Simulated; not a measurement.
## ZrC: one change and its effect

System: ZrC (2 atoms in the cell).
Method of the first run: DFT PBEsol, scalar-relativistic, plane waves, PAW, no spin polarisation.

The structure derives from an entry of the Crystallography Open Database. Text and figures count atoms from 1; the logs count them from 0 in places.

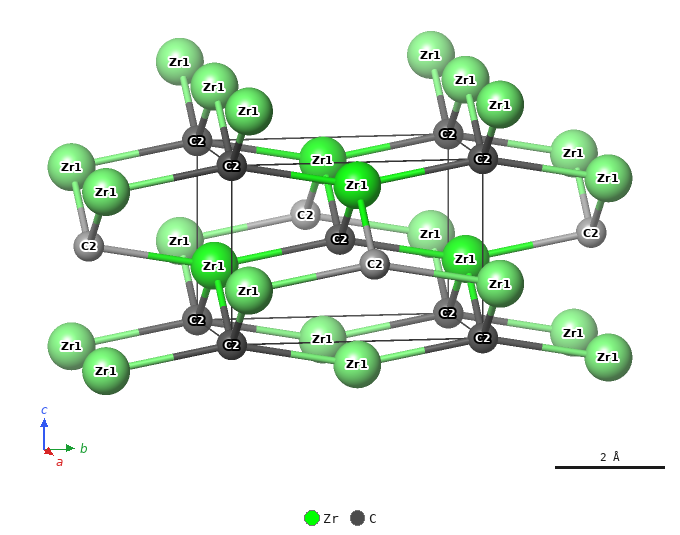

Fig. 1: The structure as given in the input (ball-and-stick view of the cell 2 times as large as that of the calculation, set on its symmetry axes, seen slightly off an axis; neighbours outside the cell are drawn fainter; atoms are numbered from 1 in the order of the input). An atom can appear more than once, as a periodic image. Near neighbours in the periodic cell (some may lie outside the picture): Zr has 4 C at 2.07 to 2.39 Å; C has 4 Zr at 2.07 to 2.39 Å.

### The input, the first run
```yaml
crystal:
  lattice:
    - [0.0, 2.35021, 2.35021]
    - [2.35021, 0.0, 2.35021]
    - [2.35021, 2.35021, 0.0]
  atoms:
    - { symbol: Zr, position: [0.5, 0.5, 0.3723518324] }
    - { symbol: C, position: [0.0, 0.0, 0.0] }
basis:
  ecutwfc: 420
kpoints:
  mp_grid: { grid: [18, 18, 18] }
hamiltonian:
  xc: pbesol
scf:
  occupations: { method: gaussian, width: 0.15 }
output:
  forces: true
  stress: true
  eigenvalues: true
```

Command:
```bash
dft run input.yaml --threads 1 --pin off --max-ram 2560MiB --backend cpu --events-out ev --progress --plain --runs-dir out
```

Hardware: 1 thread of Arm Neoverse V2, 24 GiB of memory available, shared host.

### Output, shortened to warnings, some set-up lines, iterations and results (the first run)
```
Basis set: ecut = 420 eV, 531 PW (Γ), exchange–correlation on 48×48×48 points (8 copies of the dense FFT grid, shifted against one another)
Symmetry: 4 space group operations
k-points: 865 of 5832 (time reversal used)
Initial density: superposition of atomic densities (neutral atoms: chi_scale 0, normalization atom), corrected by the library's trained network
[...]
SCF iter   1: F=—  HF=-4376.529108 eV  |F-HF|=—  |Δ(HF+E_count)|=         —  Δρ=8.11e-3  dr2=1.98e-2  ethr=1.77e-3  ⟨swp⟩=5.0  Hψ=52368  notcnv=0
SCF iter   2: F=—  HF=-4376.524253 eV  |F-HF|=—  |Δ(HF+E_count)|=   4.85e-3  Δρ=2.55e-3  dr2=1.56e-3  ethr=1.24e-4  ⟨swp⟩=1.0  Hψ=17300  notcnv=0
SCF iter   3: F=—  HF=-4376.523980 eV  |F-HF|=—  |Δ(HF+E_count)|=   2.72e-4  Δρ=4.81e-4  dr2=2.32e-5  ethr=9.74e-6  ⟨swp⟩=2.0  Hψ=13216  notcnv=0
SCF iter   4: F=—  HF=-4376.523985 eV  |F-HF|=—  |Δ(HF+E_count)|=   5.05e-6  Δρ=1.48e-4  dr2=1.80e-6  ethr=1.45e-7  ⟨swp⟩=2.5  Hψ=15818  notcnv=0
SCF iter   5: F=-4376.523987 eV  HF=-4376.523987 eV  |F-HF|=1.22e-8  |Δ(HF+E_count)|=   1.17e-6  Δρ=1.68e-5  dr2=2.91e-8  ethr=1.13e-8  ⟨swp⟩=2.0  Hψ=15454  notcnv=0
SCF iter   6: F=-4376.523987 eV  HF=-4376.523987 eV  |F-HF|=7.28e-11  |Δ(HF+E_count)|=   1.71e-8  Δρ=2.25e-6  dr2=5.05e-10  ethr=1.82e-10  ⟨swp⟩=2.1  Hψ=36604  notcnv=0
SCF 1 converged in 6 iterations: F = -4376.523987 eV  dr2 = 5.05e-10
SCF converged after 6 iterations
Free energy (F): -4376.523987 eV
Harris-Foulkes:  -4376.523987 eV  (|F-HF|=7.28e-11)
Internal energy: -4376.523917 eV  (E = F + TS)
E sigma→0 (E₀):  -4376.523952 eV
Entropy (-TS):   -0.000069 eV (-0.035 meV/atom)
Fermi energy:    14.985578 eV
--- Per-component energies (eV) ---
  E_band       = -49.994084
  E_kinetic    = 425.608250
  E_local      = -617.578509  (includes V_loc(G=0)·N_el)
  E_nonlocal   = 107.057838
  E_hartree    = 187.460574
  E_xc         = -210.524271
  E_vxc        = -252.776246  (∫ρ·V_xc dr)
  E_paw        = -2994.604656  (= ΣΔE_a)
  E_vpaw       = -87.226541  (= ΣTr[D̂ρ^β])
  E_aug_tail   = 0.000033  (compensation charges beyond the density's cutoff)
  E_ewald      = -1274.129998
  E_core_change = 0.186821  (= ΣΔE_core)
  E_smearing   = -0.000069  (= −TS)
  E_closure    = -0.000000  (closes the sum)
  Σ components = -4376.523987   (vs F -4376.523987, Δ=0.00e0)
--- Forces (eV/Å), atoms counted from 1 ---
  atom   1  Zr     2.38561362     2.38561362     0.00000000
  atom   2  C     -2.38561798    -2.38561798     0.00000000
  max |Σ_I F_I| component: 4.36e-6 eV/Å
--- Stress (GPa, compression-positive) ---
       17.618296      -6.186946      -0.000000
       -6.186946      17.618296       0.000000
       -0.000000       0.000000      -6.372801
  P = ⅓ Tr σ = 9.6213 GPa (96.213 kbar)
```

The input of the second run differs as follows (lines with − go, lines with + come):
```diff
-    - { symbol: Zr, position: [0.5, 0.5, 0.3723518324] }
+    - { symbol: Zr, position: [0.5, 0.5, 0.4361759162] }
```

Predict how the results change.

With the same functional and potentials, the second run lies 247.0 meV per atom lower. The gap of 0.44 eV on the mesh closes. The pressure goes from 9.62 to −1.06 GPa. The largest force goes from 3.374 to 1.412 eV/Å. The number of SCF iterations is the same.

### Output, shortened to warnings, some set-up lines, iterations and results (the second run)
```
Basis set: ecut = 420 eV, 531 PW (Γ), exchange–correlation on 48×48×48 points (8 copies of the dense FFT grid, shifted against one another)
Symmetry: 4 space group operations
k-points: 865 of 5832 (time reversal used)
Initial density: superposition of atomic densities (neutral atoms: chi_scale 0, normalization atom), corrected by the library's trained network
[...]
SCF iter   1: F=—  HF=-4377.023241 eV  |F-HF|=—  |Δ(HF+E_count)|=         —  Δρ=8.19e-3  dr2=2.09e-2  ethr=1.77e-3  ⟨swp⟩=5.0  Hψ=52097  notcnv=0
SCF iter   2: F=—  HF=-4377.019843 eV  |F-HF|=—  |Δ(HF+E_count)|=   3.40e-3  Δρ=5.03e-3  dr2=8.41e-3  ethr=1.31e-4  ⟨swp⟩=1.0  Hψ=17300  notcnv=0
SCF iter   3: F=—  HF=-4377.017966 eV  |F-HF|=—  |Δ(HF+E_count)|=   1.88e-3  Δρ=6.74e-4  dr2=7.39e-5  ethr=5.26e-5  ⟨swp⟩=2.0  Hψ=13584  notcnv=0
SCF iter   4: F=—  HF=-4377.017939 eV  |F-HF|=—  |Δ(HF+E_count)|=   2.70e-5  Δρ=1.73e-4  dr2=2.78e-6  ethr=4.62e-7  ⟨swp⟩=2.2  Hψ=16405  notcnv=0
SCF iter   5: F=—  HF=-4377.017939 eV  |F-HF|=—  |Δ(HF+E_count)|=   5.25e-7  Δρ=3.63e-5  dr2=3.23e-7  ethr=1.74e-8  ⟨swp⟩=2.7  Hψ=16565  notcnv=0
SCF iter   6: F=-4377.017939 eV  HF=-4377.017939 eV  |F-HF|=1.56e-8  |Δ(HF+E_count)|=   1.18e-7  Δρ=1.09e-5  dr2=2.18e-8  ethr=6.25e-10  ⟨swp⟩=5.6  Hψ=45946  notcnv=0
SCF 1 converged in 6 iterations: F = -4377.017939 eV  dr2 = 2.18e-8
SCF converged after 6 iterations
Free energy (F): -4377.017939 eV
Harris-Foulkes:  -4377.017939 eV  (|F-HF|=1.56e-8)
Internal energy: -4377.016385 eV  (E = F + TS)
E sigma→0 (E₀):  -4377.017162 eV
Entropy (-TS):   -0.001554 eV (-0.777 meV/atom)
Fermi energy:    14.867569 eV
--- Per-component energies (eV) ---
  E_band       = -49.966467
  E_kinetic    = 422.756973
  E_local      = -601.146585  (includes V_loc(G=0)·N_el)
  E_nonlocal   = 106.307840
  E_hartree    = 180.464786
  E_xc         = -209.898185
  E_vxc        = -251.960743  (∫ρ·V_xc dr)
  E_paw        = -2994.287718  (= ΣΔE_a)
  E_vpaw       = -86.850878  (= ΣTr[D̂ρ^β])
  E_aug_tail   = 0.000029  (compensation charges beyond the density's cutoff)
  E_ewald      = -1281.400345
  E_core_change = 0.186821  (= ΣΔE_core)
  E_smearing   = -0.001554  (= −TS)
  E_closure    = -0.000000  (closes the sum)
  Σ components = -4377.017939   (vs F -4377.017939, Δ=0.00e0)
--- Forces (eV/Å), atoms counted from 1 ---
  atom   1  Zr     0.99840309     0.99840309     0.00000000
  atom   2  C     -0.99836125    -0.99836125     0.00000000
  max |Σ_I F_I| component: 4.18e-5 eV/Å
--- Stress (GPa, compression-positive) ---
        1.072188      -1.862361       0.000000
       -1.862361       1.072188       0.000000
       -0.000000       0.000000      -5.327605
  P = ⅓ Tr σ = -1.0611 GPa (-10.611 kbar)
```

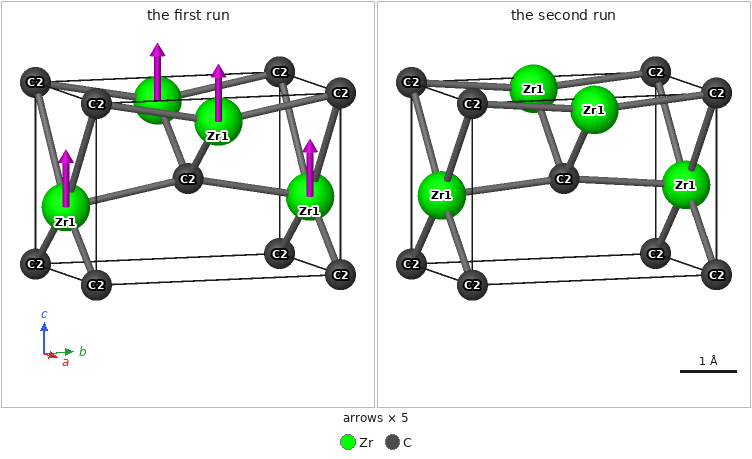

Fig. 2: The two input geometries at one scale (ball-and-stick view of the cell 2 times as large as that of the calculation, set on its symmetry axes, seen slightly off an axis). The pink arrows on the first give the shifts of the atoms relative to the cell, magnified 5 times. Zr1 moves most: 0.21 Å. C stays in place. The cell doesn't change. Among the contacts that change: Zr1–C2 2.667 → 2.505 Å.

### The two runs side by side

| quantity | the first run | the second run |
| --- | --- | --- |
| outcome | converged | converged |
| free energy per atom (eV) | −2188.2620 | −2188.5090 |
| energy per atom, smearing taken to zero (eV) | −2188.2620 | −2188.5086 |
| gap on the mesh (eV) | 0.44 | 0.00 |
| pressure (GPa) | 9.62 | −1.06 |
| largest force (eV/Å) | 3.374 | 1.412 |
| SCF iterations | 6 | 6 |
| irreducible k-points | 865 | 865 |
| plane waves at Γ | 531 | 531 |
| wall time (shared host) | 18 s | 18 s |
